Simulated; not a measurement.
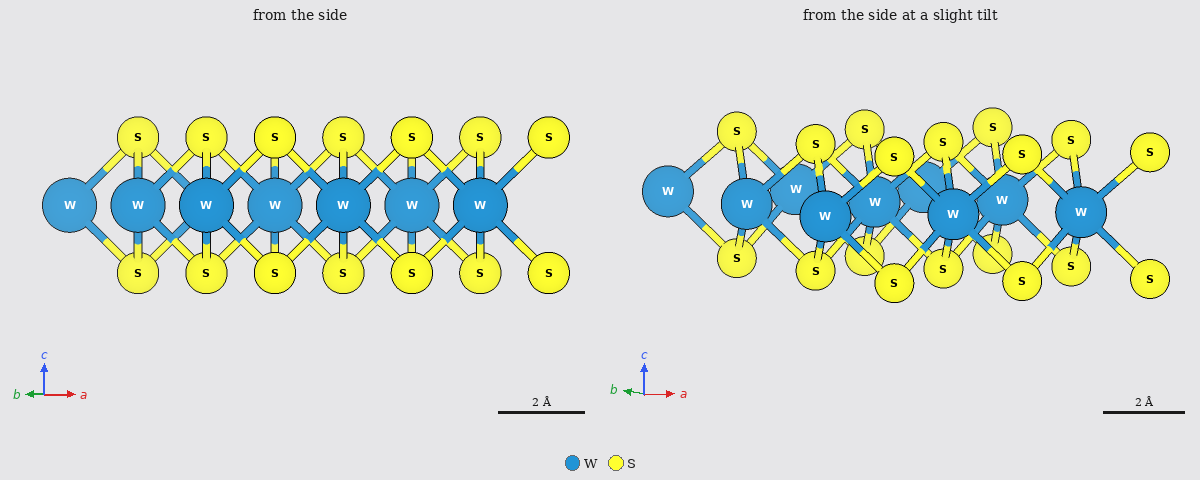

A ball-and-stick picture of a periodic sheet, seen from the side and from the side at a slight tilt. The surface normal points up in side views; the vacuum is left out. 3×3 cells are drawn in the plane, with atoms at the edges repeated.

The cell holds 1 W, 2 S.

How is each face terminated?

Answer. The top face ends in S, the bottom face in S. The two faces are alike.

Give the thickness from the bottom atom to the top atom.

Answer. About 3.2 Å from the lowest to the highest atom.

State the number of planes and their content from above.

Answer. Three planes: S / W / S.

How are the atoms coordinated and connected?

Answer. Around each W lie six S in a trigonal prismatic arrangement at about 2.4 Å. The neighbours of S are three W in a trigonal pyramidal arrangement at about 2.4 Å. Not all metal-metal contacts are counted. The bonds build WS2 layers parallel to the surface.

The structure was taken from a structure listed in the Materials Project. The cell was then strained or its atoms displaced on purpose. It was run through an electronic-structure code as a DFT input.

Run time: the PBE single point behind this (3 atoms in its input) needed 17 s of wall time on one thread (processor not recorded). The command was `dft run input.yaml --threads 1 --pin off --max-ram 1331MiB --backend cpu --events-out ev --progress --plain --runs-dir out`. The program was a development build.
